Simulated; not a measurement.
# Band structure of MoS₂, by element

A single layer of MoS₂ with a hexagonal cell, 3.1 Å from its lowest to its highest nuclei; a = 3.171 Å in the plane. A PBEsol calculation by the program (a plane-wave cutoff of 420 eV and 24 × 24 × 1 k-points). The size of the dots shows how much of each state lies on each element, as shares of the weight projected on atoms.

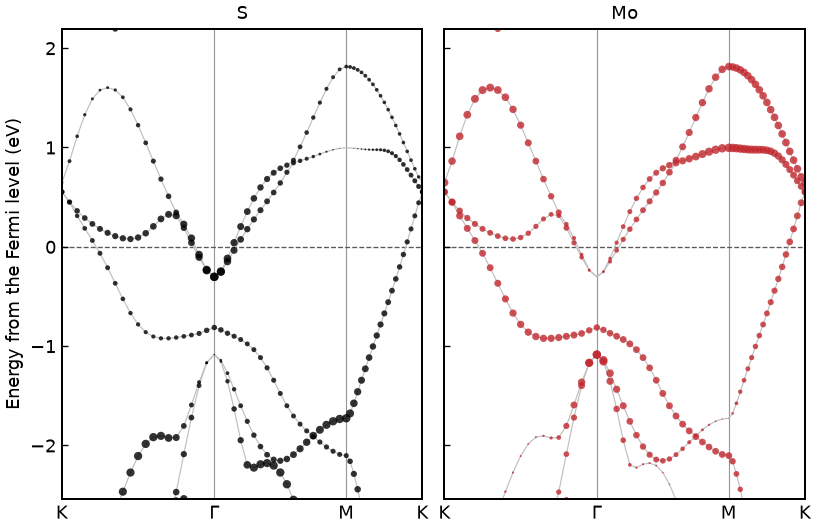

Within 0.3 eV of the Fermi level the states on these lines have 60 % of their weight on S and 40 % on Mo. The run leaves out spin–orbit coupling, which splits some of these bands by up to a few tenths of an eV.

The run (SCF, bands and DOS, PBEsol, MoS2, 3 atoms, k-mesh 24×24×1, cutoff 420 eV) took 4.8 s on 4 threads of Arm Neoverse V2, shared host.
